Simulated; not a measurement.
**LiF (Griceite, Fm-3m) under biaxial strain in the (001) plane**

Wanted: the shifts of the zone-centre modes of LiF (Griceite, Fm-3m) with strain.

Main program and level: unnamed code; DFT LDA, scalar-relativistic, plane waves, PAW; PAW set soft_1.

## 1. The structure

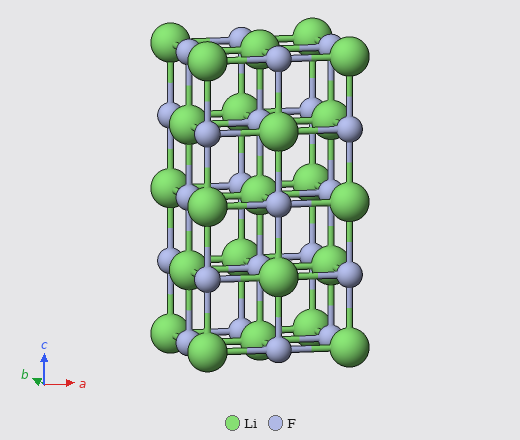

Start, viewed slightly off an axis; lithium green, fluorine light blue. 1×1×2 cells are drawn. This picture shows the conventional cell, with its axes. Some periodic images of atoms are drawn too.

Coordinates:

```cif
data_structure
_symmetry_space_group_name_H-M 'P 1'
_symmetry_Int_Tables_number 1
_cell_length_a 2.8482
_cell_length_b 2.8482
_cell_length_c 2.8482
_cell_angle_alpha 60.000
_cell_angle_beta 60.000
_cell_angle_gamma 60.000
_cell_volume 16.34
loop_
_atom_site_label
_atom_site_type_symbol
_atom_site_fract_x
_atom_site_fract_y
_atom_site_fract_z
_atom_site_occupancy
Li1 Li 0.00000 0.00000 0.00000 1
F2 F 0.50000 0.50000 0.50000 1
```

## 2. Relaxation

Harmonic phonons are second derivatives at a point where the forces vanish, and they are wanted at zero stress, so atoms and cell are relaxed first.

File input.yaml:

```yaml
crystal:
  lattice:
    - [0.0, 2.014, 2.014]
    - [2.014, 0.0, 2.014]
    - [2.014, 2.014, 0.0]
  atoms:
    - { symbol: Li, position: [0.0, 0.0, 0.0] }
    - { symbol: F, position: [0.5, 0.5, 0.5] }
kpoints:
  mp_grid: { grid: [10, 10, 10] }
hamiltonian:
  xc: lda
  pseudopotentials: { kind: paw, paw: { folder: soft_1 }, xc_functional: pbe }
scf:
  occupations: { method: gaussian, width: 0.02 }
output:
  forces: true
  stress: true
  eigenvalues: true
  write_density: true
  write_potential: true
  elf: true
  volumetric_format: npy
relax:
  adjacent_minimum: "off"
  f_tol: 0.005
  max_steps: 80
  cell: { stress_tol: 0.05 }
```

Started as:

```
dft run input.yaml --threads 4 --pin off --max-ram 10240MiB --backend cpu --events-out ev --progress --plain --runs-dir out
```

Numbers of over 12 decimals in the logs are rounded to 6 here.

The program printed:

```text
Engine: dft, aarch64-unknown-linux-gnu
Pseudopotentials: kind: paw
Pseudopotential: Li, paw, valence charge 3, recommended cutoff 420 eV (normal), soft_1/Li.paw
Pseudopotential: F, paw, valence charge 7, recommended cutoff 420 eV (normal), soft_1/F.paw
Functional definition: SPW92
  exchange = slater_x
  correlation = pw_c
Crystal: 2 atoms, lattice volume = 16.338 Å³
Basis set: ecut = 420 eV, 331 PW (Γ)
Bands: 9, of which v1, the nominal top of the filled ones, is band 5 counted from 1 (4 counted from 0)
Symmetry: 48 space group operations
Space group: Fm-3m (ITA 225), of the structure as read, at distance tolerance 2.5e-5 Å
k-points: 47 of 1000
Non-local potential: Li, projectors of the file, l = 0: 3, l = 1: 2, l = 2: 1
Non-local potential: F, projectors of the file, l = 0: 2, l = 1: 2, l = 2: 1
PAW form: soft (Blöchl's): semilocal exchange-correlation on the pseudo side does not see the compensation charge
PAW frozen core: F, regenerated for the run's functional, and the local potential with it (the file was generated under x = pbe(κ = 0.804, μ = 0.219515), c = pbe(β = 0.066725))
PAW one-centre angular grid: Li, 110 points (default); XC on 64 Gauss nodes
PAW one-centre angular grid: F, 110 points (default); XC on 64 Gauss nodes
Initial density: superposition of atomic densities (chi_scale 0.1, normalization cell, long waves kept (reshape's long-wave potential 0.00 eV rms))
Initial wavefunctions: pseudopotential atomic-orbital guess
Functional: x = slater, c = lda
SCF iter   1: F=—  HF=-998.658595 eV  |F-HF|=—  |Δ(HF+E_count)|=         —  Δρ=6.37e-2  dr2=3.76e-1  ethr=3.10e-3  ⟨swp⟩=4.6  Hψ=2627  notcnv=0
preconditioner: auto → none  [insulator: Δε(μ)=8.155 eV  Ē_g=21.568 eV  σ=0.020 eV  W_gap=1.00  n_scr=0 (ndim 8)  ℏωp=26.0 eV  f_vac=0.000  D(μ)=0.00/eV (n_scr^D=0)  ε∞_Penn≈2.5]
SCF iter   2: F=—  HF=-998.670877 eV  |F-HF|=—  |Δ(HF+E_count)|=   1.23e-2  Δρ=3.42e-2  dr2=9.34e-2  ethr=3.10e-3  ⟨swp⟩=2.3  Hψ=1020  notcnv=0
SCF iter   3: F=—  HF=-998.671023 eV  |F-HF|=—  |Δ(HF+E_count)|=   1.45e-4  Δρ=1.43e-2  dr2=1.76e-2  ethr=9.34e-4  ⟨swp⟩=2.4  Hψ=749  notcnv=0
SCF iter   4: F=—  HF=-998.671223 eV  |F-HF|=—  |Δ(HF+E_count)|=   2.00e-4  Δρ=6.54e-4  dr2=3.65e-5  ethr=1.76e-4  ⟨swp⟩=2.5  Hψ=731  notcnv=0
SCF iter   5: F=—  HF=-998.671245 eV  |F-HF|=—  |Δ(HF+E_count)|=   2.19e-5  Δρ=3.32e-5  dr2=5.09e-8  ethr=1.00e-9  ⟨swp⟩=7.1  Hψ=2827  notcnv=0
SCF iter   6: F=-998.671245 eV  HF=-998.671245 eV  |F-HF|=1.66e-9  |Δ(HF+E_count)|=   1.02e-7  Δρ=5.92e-6  dr2=3.67e-9  ethr=5.09e-10  ⟨swp⟩=7.5  Hψ=2460  notcnv=0
SCF 1 converged in 6 iterations: F = -998.671245 eV  dr2 = 3.67e-9
  greatest PAW one-centre occupation: 1.000 electrons in one spin orbital (limit 2), on the Li atom at site 0 (counted from 0), in its partial waves of l = 0
relax step   1: F+E_penalty+E_count = -998.67124471 eV  Δ(F+E_penalty+E_count) = +0.000e0 eV  max|allowed force component| = 8.092e-29 eV/Å  Δτ_max = 0.0000 Å  P = -6.534 GPa  Ω = 16.338 Å³  (6 SCF iters, dr2 threshold 1.00e-7 eV, accepted)
Crystal: 2 atoms, lattice volume = 15.889 Å³
Initial density: handed on by an earlier stage of this run
Initial wavefunctions: those handed on with the density
iter 1 solved again at ethr=1.78e-6 eV; its pass at ethr=3.10e-3 eV (dr2=1.78e-4 eV) is discarded
SCF iter   1: F=—  HF=-998.688834 eV  |F-HF|=—  |Δ(HF+E_count)|=         —  Δρ=1.81e-3  dr2=1.94e-4  ethr=1.78e-6  ⟨swp⟩=1.1  Hψ=3455  notcnv=0
preconditioner: auto → none  [insulator: Δε(μ)=9.094 eV  Ē_g=22.504 eV  σ=0.020 eV  W_gap=1.00  n_scr=0 (ndim 8)  ℏωp=26.3 eV  f_vac=0.000  D(μ)=0.00/eV (n_scr^D=0)  ε∞_Penn≈2.4]
SCF iter   2: F=—  HF=-998.688775 eV  |F-HF|=—  |Δ(HF+E_count)|=   5.96e-5  Δρ=5.83e-4  dr2=3.45e-5  ethr=1.78e-6  ⟨swp⟩=2.7  Hψ=622  notcnv=0
SCF iter   3: F=—  HF=-998.688766 eV  |F-HF|=—  |Δ(HF+E_count)|=   8.16e-6  Δρ=3.71e-4  dr2=8.60e-6  ethr=3.45e-7  ⟨swp⟩=2.1  Hψ=633  notcnv=0
SCF iter   4: F=-998.688765 eV  HF=-998.688765 eV  |F-HF|=7.46e-9  |Δ(HF+E_count)|=   1.57e-6  Δρ=2.40e-5  dr2=2.68e-8  ethr=2.00e-9  ⟨swp⟩=5.0  Hψ=2103  notcnv=0
SCF 2 converged in 4 iterations: F = -998.688765 eV  dr2 = 2.68e-8
relax step   2: F+E_penalty+E_count = -998.68876479 eV  Δ(F+E_penalty+E_count) = -1.752e-2 eV  max|allowed force component| = 6.837e-29 eV/Å  Δτ_max = 0.0000 Å  P = -4.626 GPa  Ω = 15.889 Å³  energy of the carried Pulay correction = +1.821e-3 eV  (4 SCF iters, dr2 threshold 2.00e-7 eV, accepted)
Crystal: 2 atoms, lattice volume = 14.897 Å³
Basis set: ecut = 420 eV, 283 PW (Γ)
iter 1 solved again at ethr=1.16e-5 eV; its pass at ethr=3.10e-3 eV (dr2=1.16e-3 eV) is discarded
SCF iter   1: F=—  HF=-998.706709 eV  |F-HF|=—  |Δ(HF+E_count)|=         —  Δρ=4.52e-3  dr2=1.18e-3  ethr=1.16e-5  ⟨swp⟩=1.0  Hψ=3489  notcnv=0
preconditioner: auto → none  [insulator: Δε(μ)=9.724 eV  Ē_g=23.228 eV  σ=0.020 eV  W_gap=1.00  n_scr=0 (ndim 8)  ℏωp=27.2 eV  f_vac=0.000  D(μ)=0.00/eV (n_scr^D=0)  ε∞_Penn≈2.4]
SCF iter   2: F=—  HF=-998.706350 eV  |F-HF|=—  |Δ(HF+E_count)|=   3.59e-4  Δρ=1.39e-3  dr2=1.90e-4  ethr=1.16e-5  ⟨swp⟩=2.6  Hψ=781  notcnv=0
SCF iter   3: F=—  HF=-998.706302 eV  |F-HF|=—  |Δ(HF+E_count)|=   4.74e-5  Δρ=8.61e-4  dr2=4.37e-5  ethr=1.90e-6  ⟨swp⟩=2.3  Hψ=621  notcnv=0
SCF iter   4: F=—  HF=-998.706295 eV  |F-HF|=—  |Δ(HF+E_count)|=   7.21e-6  Δρ=5.53e-5  dr2=1.24e-7  ethr=2.00e-9  ⟨swp⟩=6.0  Hψ=2882  notcnv=0
SCF iter   5: F=-998.706295 eV  HF=-998.706295 eV  |F-HF|=2.94e-10  |Δ(HF+E_count)|=   4.53e-8  Δρ=3.38e-6  dr2=8.48e-10  ethr=1.24e-9  ⟨swp⟩=7.7  Hψ=2559  notcnv=0
SCF 3 converged in 5 iterations: F = -998.706295 eV  dr2 = 8.48e-10
relax step   3: F+E_penalty+E_count = -998.70629510 eV  Δ(F+E_penalty+E_count) = -1.753e-2 eV  max|allowed force component| = 3.593e-29 eV/Å  Δτ_max = 0.0000 Å  P = +0.588 GPa  Ω = 14.897 Å³  energy of the carried Pulay correction = +6.030e-3 eV  (5 SCF iters, dr2 threshold 2.00e-7 eV, accepted)
[...]
relax step   4: F+E_penalty+E_count = -998.70601194 eV  Δ(F+E_penalty+E_count) = +2.832e-4 eV  max|allowed force component| = 1.012e-29 eV/Å  Δτ_max = 0.0000 Å  P = -0.046 GPa  Ω = 15.002 Å³  energy of the carried Pulay correction = +5.569e-3 eV  (4 SCF iters, dr2 threshold 2.00e-7 eV, accepted)
[...]
relax step   5: F+E_penalty+E_count = -998.70258130 eV  Δ(F+E_penalty+E_count) = +3.431e-3 eV  max|allowed force component| = 9.475e-30 eV/Å  Δτ_max = 0.0000 Å  P = -0.517 GPa  Ω = 15.002 Å³  stress off target by 5.17e-1 GPa  SCF on the basis re-selected at this cell (its energy is not comparable with the rows above)  (5 SCF iters)
[...]
relax step   6: F+E_penalty+E_count = -998.70309017 eV  Δ(F+E_penalty+E_count) = -5.089e-4 eV  max|allowed force component| = 1.005e-29 eV/Å  Δτ_max = 0.0000 Å  P = +0.009 GPa  Ω = 14.916 Å³  energy of the carried Pulay correction = +3.711e-4 eV  (4 SCF iters, dr2 threshold 2.00e-7 eV, accepted)
iter 1 solved again at ethr=5.33e-6 eV; its pass at ethr=3.10e-3 eV (dr2=5.33e-4 eV) is discarded
SCF iter   1: F=—  HF=-998.702714 eV  |F-HF|=—  |Δ(HF+E_count)|=         —  Δρ=7.26e-5  dr2=1.16e-7  ethr=5.33e-6  ⟨swp⟩=1.7  Hψ=3444  notcnv=0
eigensolver tolerance schedule: the retry pair's looser diagonalisation over-reported the residual by 4605.99 of it (diagonalisation noise at an unbounded share of the residual, at the tolerance the schedule requests for it); recorded, not acted on — ethr = c·dr2/N_el stays at c = 1.0e-1
preconditioner: auto → none  [insulator: Δε(μ)=9.707 eV  Ē_g=23.209 eV  σ=0.020 eV  W_gap=1.00  n_scr=0 (ndim 8)  ℏωp=27.2 eV  f_vac=0.000  D(μ)=0.00/eV (n_scr^D=0)  ε∞_Penn≈2.4]
SCF iter   2: F=—  HF=-998.702714 eV  |F-HF|=—  |Δ(HF+E_count)|=   3.60e-7  Δρ=2.79e-5  dr2=3.06e-8  ethr=1.16e-9  ⟨swp⟩=2.0  Hψ=615  notcnv=0
SCF iter   3: F=—  HF=-998.702714 eV  |F-HF|=—  |Δ(HF+E_count)|=   3.98e-9  Δρ=1.41e-5  dr2=4.18e-9  ethr=3.06e-10  ⟨swp⟩=2.0  Hψ=547  notcnv=0
SCF iter   4: F=-998.702714 eV  HF=-998.702714 eV  |F-HF|=9.09e-12  |Δ(HF+E_count)|=  7.76e-10  Δρ=8.71e-7  dr2=1.92e-11  ethr=1.00e-12  ⟨swp⟩=3.3  Hψ=1688  notcnv=0
SCF 7 converged in 4 iterations: F = -998.702714 eV  dr2 = 1.92e-11
relax step   7: F+E_penalty+E_count = -998.70271368 eV  Δ(F+E_penalty+E_count) = +3.765e-4 eV  max|allowed force component| = 1.113e-29 eV/Å  Δτ_max = 0.0000 Å  P = -0.021 GPa  Ω = 14.916 Å³  stress off target by 2.14e-2 GPa  SCF on the basis re-selected at this cell (its energy is not comparable with the rows above)  (4 SCF iters)
basis re-selected at this cell: Δ(F+E_penalty+E_count) = +3.765e-4 eV, ΔP = -0.030 GPa vs the last step (what re-selecting the basis moved, of the pressure what is left beyond the Pulay correction that the steps carried, after the strain that the cell walked since its last selection, with what the two solves' SCF thresholds leave and, on support functions, any second-order correction that the steps lacked; it is no m [...]
SCF converged after 4 iterations
Free energy (F): -998.702714 eV
Harris-Foulkes:  -998.702714 eV  (|F-HF|=9.09e-12)
Internal energy: -998.702714 eV  (E = F + TS)
E sigma→0 (E₀):  -998.702714 eV
Fermi energy:    6.172737 eV
--- Per-component energies (eV) ---
  E_band       = -112.408799
  E_kinetic    = 215.530904
  E_local      = -625.402171  (includes V_loc(G=0)·N_el)
  E_nonlocal   = 70.477206
  E_hartree    = 214.247895
  E_xc         = -85.522342
  E_vxc        = -110.865273  (∫ρ·V_xc dr)
  E_paw        = -213.840375  (= ΣΔE_a)
  E_vpaw       = -90.646241  (= ΣTr[D̂ρ^β])
  E_aug_tail   = 0.001029  (compensation charges beyond the density's cutoff)
  E_ewald      = -574.308111
  E_core_change = 0.113252  (= ΣΔE_core)
  E_smearing   = -0.000000  (= −TS)
  E_closure    = -0.000000  (closes the sum)
  Σ components = -998.702714   (vs F -998.702714, Δ=0.00e0)
--- Forces (eV/Å), atoms counted from 1 ---
  atom   1  Li    -0.00000000     0.00000000    -0.00000000
  atom   2  F      0.00000000    -0.00000000     0.00000000
  max |Σ_I F_I| component: 2.19e-29 eV/Å
--- Stress (GPa, compression-positive) ---
       -0.021363       0.000000      -0.000000
       -0.000000      -0.021363      -0.000000
       -0.000000       0.000000      -0.021363
  P = ⅓ Tr σ = -0.0214 GPa (-0.214 kbar)
--- Band table (eV; the first three rows and the last of 47) ---
  k-point 0: bands = ["-38.2259", "-18.5188", "1.3190", "1.3190", "1.3190", "11.0265", "25.9459", "25.9459", "25.9459"]
  k-point 1: bands = ["-38.2162", "-18.4746", "0.9960", "1.2920", "1.2920", "11.3056", "23.0202", "24.5563", "24.5563"]
  k-point 2: bands = ["-38.1909", "-18.3549", "0.2194", "1.2236", "1.2236", "11.8885", "20.5055", "22.9567", "22.9567"]
  k-point 46: bands = ["-38.0976", "-17.6873", "-1.4827", "-0.7631", "0.3913", "16.6374", "16.8464", "19.2451", "21.5291"]
--- Relaxed structure (5 steps of the walk, 5 accepted, 2 SCFs on fresh bases) ---
  F+E_penalty+E_count = -998.70271368 eV   max|allowed force component| = 1.113e-29 eV/Å   (the final SCF, on the basis selected at the relaxed cell)
  cell:  # Å, volume = 14.9157 Å³
    - [0, 1.953758, 1.953758]
    - [1.953758, 0, 1.953758]
    - [1.953758, 1.953758, 0]
  atoms:
    - { symbol: Li, position: [0, 0, 0] }
    - { symbol: F, position: [0.5, 0.5, 0.5] }
```

Wall time 2.6 s (4 threads of Arm Neoverse N1, shared host); peak memory 0.26 GiB.

Step by step:

| step | energy less that of the first step (eV) | largest force component (eV/Å) | pressure (GPa) | volume (Å³) |
| --- | --- | --- | --- | --- |
| 1 | 0.0000 | 0.0000 | -6.53 | 16.34 |
| 2 | -0.0175 | 0.0000 | -4.63 | 15.89 |
| 3 | -0.0350 | 0.0000 | 0.59 | 14.90 |
| 4 | -0.0348 | 0.0000 | -0.05 | 15.00 |
| 5* | -0.0313 | 0.0000 | -0.52 | 15.00 |
| 6 | -0.0318 | 0.0000 | 0.01 | 14.92 |
| 7* | -0.0315 | 0.0000 | -0.02 | 14.92 |

Relaxation steps marked * repeat the geometry before them on a plane-wave basis chosen anew for their cell, so energy and pressure can jump there.

The run keeps the 48 symmetry operations that it works with, so distortions that break them were not tested.

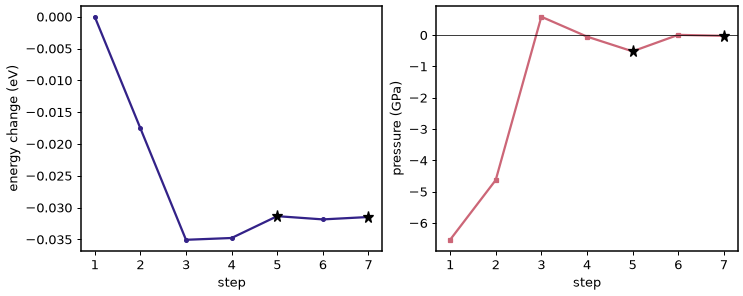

Energy and pressure along the relaxation. Stars mark steps on a basis chosen anew.

| conventional cell, symmetrised | before | after | change |
| --- | --- | --- | --- |
| a (Å) | 4.028 | 3.908 | -3.0 % |
| b (Å) | 4.028 | 3.908 | -3.0 % |
| c (Å) | 4.028 | 3.908 | -3.0 % |
| volume (Å³/atom) | 8.17 | 7.46 | -8.7 % |

Final coordinates:

```xyz
2
Lattice="0.0000 1.9538 1.9538 1.9538 0.0000 1.9538 1.9538 1.9538 0.0000" Properties=species:S:1:pos:R:3 pbc="T T T"
Li    0.0000    0.0000    0.0000
F     1.9538    1.9538    1.9538
```

This step gave:

| Item | Value |
| --- | --- |
| pressure | -0.02136 GPa |
| gap on the k-mesh | 9.707 eV |
| volume per atom | 7.458 Å³ |

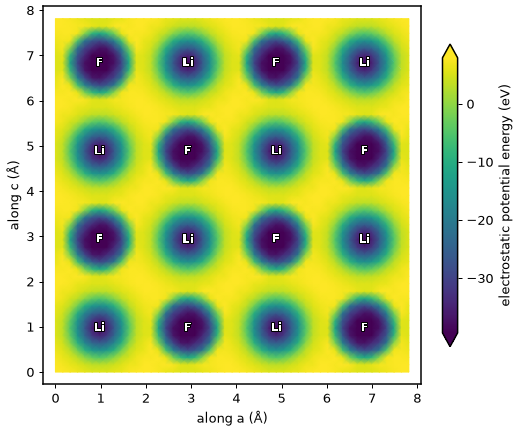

Electrostatic potential energy in the ac plane of the conventional cell at fractional y = 0.000, with atoms of Li and F within 0.2 Å of it. With pseudopotentials it is smooth inside the atoms' cores, unlike the true potential. The map starts off the cell's origin, so that atoms lie inside it.

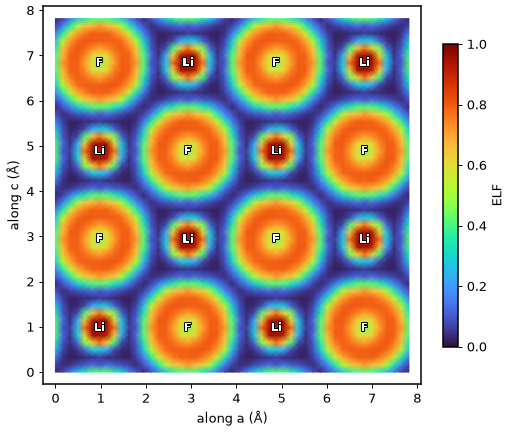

ELF in the ac plane of the conventional cell at fractional y = 0.000, with atoms of Li and F within 0.2 Å of it. It is the smooth field of the valence electrons, not physical close to the nuclei. The map starts off the cell's origin, so that atoms lie inside it.

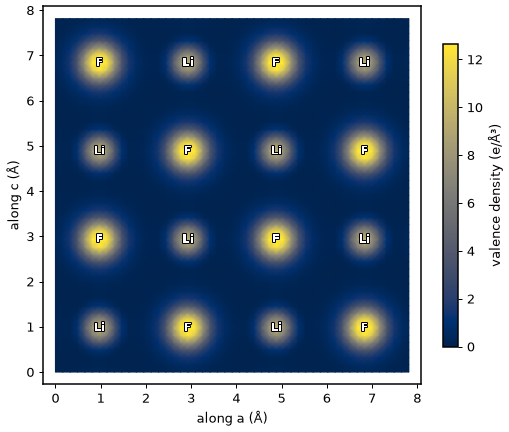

Valence density in the ac plane of the conventional cell at fractional y = 0.000, with atoms of Li and F within 0.2 Å of it. It is the smooth field of the valence electrons, not physical close to the nuclei. The map starts off the cell's origin, so that atoms lie inside it.

In this step the volume went from 8.17 to 7.46 Å³/atom.

## 3. Relaxation

The relaxation is repeated from its end on the same settings, as a check that it has come to rest.

input.yaml, the sections that differ from step 2:

```yaml
crystal:
  lattice:
    - [0.0, 1.9537582109, 1.9537582109]
    - [1.9537582109, 0.0, 1.9537582109]
    - [1.9537582109, 1.9537582109, 0.0]
  atoms:
    - { symbol: Li, position: [0.0, 0.0, 0.0] }
    - { symbol: F, position: [0.5, 0.5, 0.5] }
output:
  forces: true
  stress: true
  eigenvalues: true
# kpoints, hamiltonian, scf, relax: as in step 2
```

The program printed:

```text
[...]
Crystal: 2 atoms, lattice volume = 14.916 Å³
Basis set: ecut = 420 eV, 283 PW (Γ)
Bands: 9, of which v1, the nominal top of the filled ones, is band 5 counted from 1 (4 counted from 0)
Symmetry: 48 space group operations
[...]
k-points: 47 of 1000
[...]
P = ⅓ Tr σ = -0.0214 GPa (-0.214 kbar)
--- Band table (eV; the first three rows and the last of 47) ---
[...]
--- Relaxed structure (1 steps of the walk, 1 accepted, 1 SCFs on fresh bases) ---
[...]
cell:  # Å, volume = 14.9157 Å³
    - [0.0, 1.9537582109, 1.9537582109]
    - [1.9537582109, 0.0, 1.9537582109]
    - [1.9537582109, 1.9537582109, 0.0]
  atoms:
    - { symbol: Li, position: [0.0, 0.0, 0.0] }
    - { symbol: F, position: [0.5, 0.5, 0.5] }
[key lines of the parts left out:]
SCF converged after 4 iterations
Free energy (F): -998.702714 eV
Fermi energy:    6.172737 eV
```

Wall time 0.81 s (4 threads); peak memory 0.25 GiB.

Little changed from the start: no atom moved by 0.005 Å and no cell edge by 0.1 %.

This step gave:

```
pressure : -0.02135 GPa
```

In this step the volume went from 7.46 to 7.46 Å³/atom.

## 4. Tight relaxation

Phonons need small forces and stress, so the relaxation is finished with tight tolerances on 12×12×12 k points.

input.yaml, the sections that differ from step 3:

```yaml
kpoints:
  mp_grid: { grid: [12, 12, 12] }
scf:
  occupations: { method: fixed }
relax:
  adjacent_minimum: "off"
  f_tol: 0.001
  max_steps: 60
  cell: { stress_tol: 0.01 }
# crystal, hamiltonian, output: as in step 3
```

The program printed:

```text
[...]
Crystal: 2 atoms, lattice volume = 14.916 Å³
Basis set: ecut = 420 eV, 283 PW (Γ)
Bands: 9, of which v1, the nominal top of the filled ones, is band 5 counted from 1 (4 counted from 0)
Symmetry: 48 space group operations
[...]
k-points: 72 of 1728
[...]
P = ⅓ Tr σ = -0.0039 GPa (-0.039 kbar)
--- Band table (eV; the first three rows and the last of 72) ---
[...]
--- Relaxed structure (3 steps of the walk, 3 accepted, 1 SCFs on fresh bases) ---
[...]
cell:  # Å, volume = 14.9126 Å³
    - [0, 1.953626, 1.953626]
    - [1.953626, 0, 1.953626]
    - [1.953626, 1.953626, 0]
  atoms:
    - { symbol: Li, position: [0, 0, 0] }
    - { symbol: F, position: [0.500000, 0.500000, 0.500000] }
[key lines of the parts left out:]
SCF converged after 5 iterations
Free energy (F): -998.702733 eV
Fermi energy:    1.321657 eV
```

Run time: 1.6 s. Hardware: 4 threads; peak memory 0.26 GiB.

Little changed from the start: no atom moved by 0.005 Å and no cell edge by 0.1 %.

This step gave:

- pressure: -0.003897 GPa
- gap on the k-mesh: 9.709 eV
- volume per atom: 7.456 Å³

The forces vanish by symmetry and the pressure is -0.004 GPa, within the tolerances set. The cell now holds 7.46 Å³/atom.

[end of part 1 of 3]

[Logs are printed without paths, hosts, clocks, repeated set-up lines and the standing remarks that a program may print on its own settings, such as how far it seeks lower states.]

[Hosts, paths, dates, database ids (printed as entryN), source tags and the programs' standing remarks are cut or masked in the printed files.]
